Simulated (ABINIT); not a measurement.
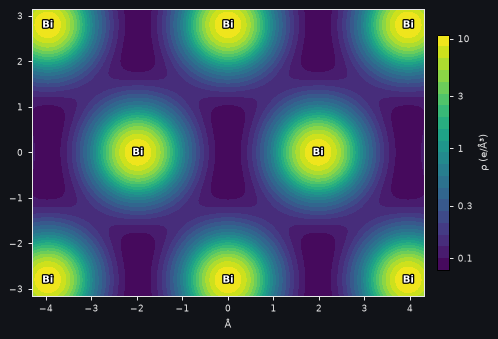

*Bi. Valence charge density (pseudo) on the (011̄) plane of the conventional cell.*

Space group Im-3m; a structure from a database of computed crystals, not necessarily the ambient phase.

The calculation used ABINIT Kohn-Sham DFT of a periodic cell, PBE, JTH PAW PBE v2.0 in ABINIT 10.8.3.

Core electrons are frozen (PAW), and the valence fields are smoothed inside the atomic spheres.

Input file:

```
# Pseudopotentials
pp_dirpath "./"
pseudos "Bi.GGA_PBE-JTH.xml"

# Structure
acell 3*1.0 Angstrom
rprim
    -1.9814305318     1.9814305318     1.9814305318
     1.9814305318    -1.9814305318     1.9814305318
     1.9814305318     1.9814305318    -1.9814305318
ntypat 1
znucl 83
natom 1
typat 1
xred
     0.0000000000     0.0000000000     0.0000000000

# Plane-wave basis
ecut 408.170794 eV
pawecutdg 30.0

# k points
kptopt 1
ngkpt 4 4 4
nshiftk 1
shiftk 0.0 0.0 0.0

# Exchange and correlation
ixc 11

# Bands and occupations
nband 12
occopt 3
tsmear 0.05 eV

# SCF cycle
nstep 100
tolvrs 1.0e-9

# Output
iomode 3
prtwf 0
prteig 0
prtebands 0
prtden 1
prtvha 1
prtvclmb 1
prtpot 1
```

Command:

```sh
abinit run.abi > log 2>&1
```

Below, planes, directions and counts refer to the conventional cell (a = 3.96 Å, b = 3.96 Å, c = 3.96 Å, α = 90.00°, β = 90.00°, γ = 90.00°).

### What do the fields say about this system?

- The section cuts through Bi sites.
- Bi–Bi (3.43 Å): ρ at the midpoint is about 0.15 e/Å³.
- Between the atoms the lowest density in this plane is 0.08 e/Å³.

Timing: the PBE single point behind this took 5.2 s on one thread of Arm Neoverse N1. The host was shared, so the time is rough.
